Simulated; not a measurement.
System: Ba₂H₃I, space group P-3m1 (No. 164).

Input file:
```
crystal:
  lattice:
    - [4.5099555884, 0.0, 0.0]
    - [-2.2549777942, 3.9057361095, 0.0]
    - [0.0, 0.0, 8.099937519]
  atoms:
    - { symbol: Ba, position: [0.6666666667, 0.3333333333, 0.6840154662] }
    - { symbol: Ba, position: [0.3333333333, 0.6666666667, 0.3159845338] }
    - { symbol: H, position: [0.6666666667, 0.3333333333, 0.3564635522] }
    - { symbol: H, position: [0.3333333333, 0.6666666667, 0.6435364478] }
    - { symbol: H, position: [0.0, 0.0, 0.5] }
    - { symbol: I, position: [0.0, 0.0, 0.0] }
kpoints:
  mp_grid: { grid: [6, 6, 4] }
hamiltonian:
  xc: r2scan
scf:
  occupations: { method: fixed }
dielectric: {}
```

Launched with:
```bash
dft run input.yaml --threads 4 --pin off --max-ram 5529MiB --backend cpu --events-out ev --progress --plain --runs-dir out
```

Calculation: Born effective charges by linear response at the zone centre, in units of the proton charge, Cartesian axes of the given cell; DFT, r2SCAN, plane waves, PAW. Level: r2SCAN, no spin polarisation.

```tsv
setting	value
periodic directions	3
potentials	PAW
wave cutoff	500 eV
k mesh	6×6×4
```

Describe the result: the mean Born effective charge of each atom. The cases: Ba 1; Ba 2; H 1; H 2; H 3; I.

Ba 1 and Ba 2 share the largest size, 2.33 e, and the charges add up to 0.00 e. I is the most anisotropic: its diagonal components run from −1.52 to −1.12 e.

```tsv
atom	mean Born effective charge (e)	Born charge xx (e)	Born charge zz (e)
Ba 1	2.33	2.379	2.242
Ba 2	2.33	2.379	2.242
H 1	-1.11	-1.175	-0.995
H 2	-1.11	-1.175	-0.995
H 3	-1.19	-1.291	-0.974
I	-1.25	-1.116	-1.519
```

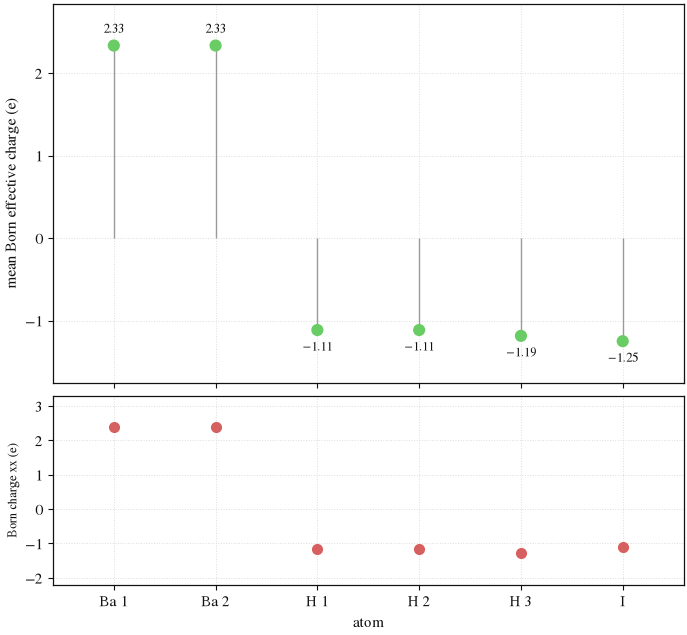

Timing: the run behind this (6 atoms in its input) took 2.1 min of wall time on 4 threads of Arm Neoverse V1, with a peak memory of 2.2 GiB. The host was shared, and the program was a development build.
